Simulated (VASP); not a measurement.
# Electronic density of states of LiF

Griceite (LiF), cubic, space group Fm3̄m (No. 225), a = 3.984 Å. Calculated in VASP with the PBE-D3(BJ) functional (14 × 14 × 14 k-points). The cell was relaxed with PBE-D3(BJ). Zero is the top of the valence band.

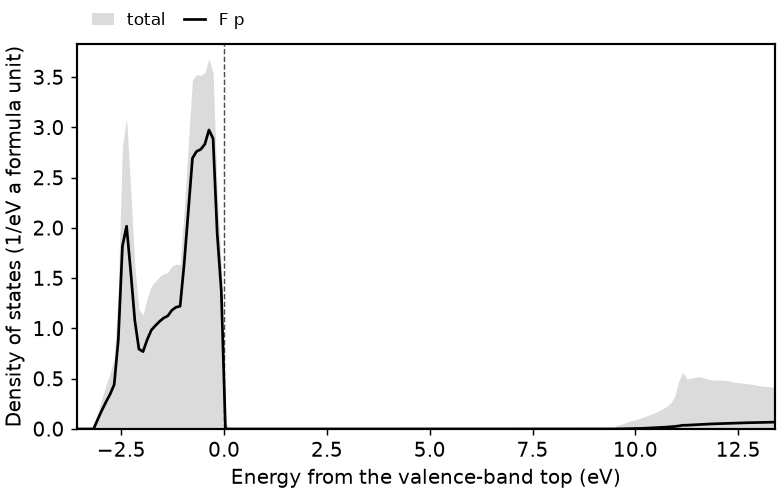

Between 0 and 9.38 eV the mesh has no states: that is the gap. From about −3.1 eV up to zero the filled states follow one another without a break and hold 6 electrons a formula unit; taken together they are mostly F p (about 75 %). The run's other 4 electrons a formula unit lie deeper. Gaps from PBE tend to fall short of measured ones. Shares are parts of the total, and like the curves by orbital they count only what lies inside spheres round the atoms.

Measured cost: 9.4 s on 2 MPI ranks of Intel Xeon 6975P-C (Granite Rapids), shared host (VASP, SCF and DOS, PBE+D3(BJ), LiF, 2 atoms, k-mesh 14×14×14, cutoff 650 eV).
